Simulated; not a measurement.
# Phonons of NaI

NaI, cubic, space group Fm3̄m (No. 225), a = 6.262 Å. Frequencies computed with LDA by linear response on a 4 × 4 × 4 mesh of wavevectors. Acoustic and optical branches have colours of their own. The density of states is smoothed a little.

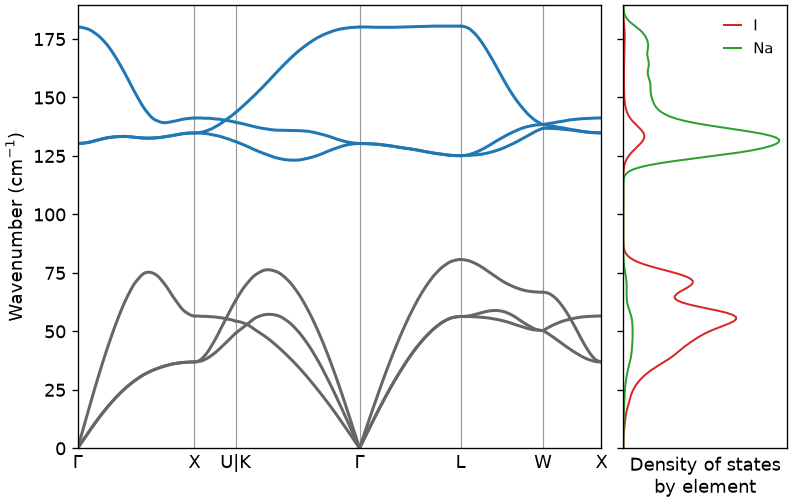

**Which of the acoustic branches coincide along a line from Γ?** Along Γ–X, for example, the two lowest branches coincide: they are the transverse acoustic pair, which reaches 36.9 cm⁻¹ at X.

**What do the slopes of the acoustic branches at Γ tell?** The slopes of the acoustic branches next to Γ give speeds of sound towards X of 1.4 km/s for the two transverse waves and 3.3 km/s for the longitudinal one.

**How many atoms does the primitive cell hold, judging by the number of branches?** Two: there are 6 branches, three for each atom.

**What is the widest gap in the spectrum on these lines?** It runs from 80.7 to 123 cm⁻¹, with three branches below it.

I has most of the kinetic energy under the gap (about 90 %), Na over it (about 90 %). The LO–TO splitting is included. It puts the highest mode at Γ, approached from X, at 180 cm⁻¹; without it all modes there would lie at 130 cm⁻¹ or below.

The run (DFPT phonons, LDA, NaI, 2 atoms, k-mesh 8×8×8, cutoff 1197.3 eV, q-mesh 4×4×4) took 6 min on 4 threads of Intel Xeon at 2.70GHz, shared host.
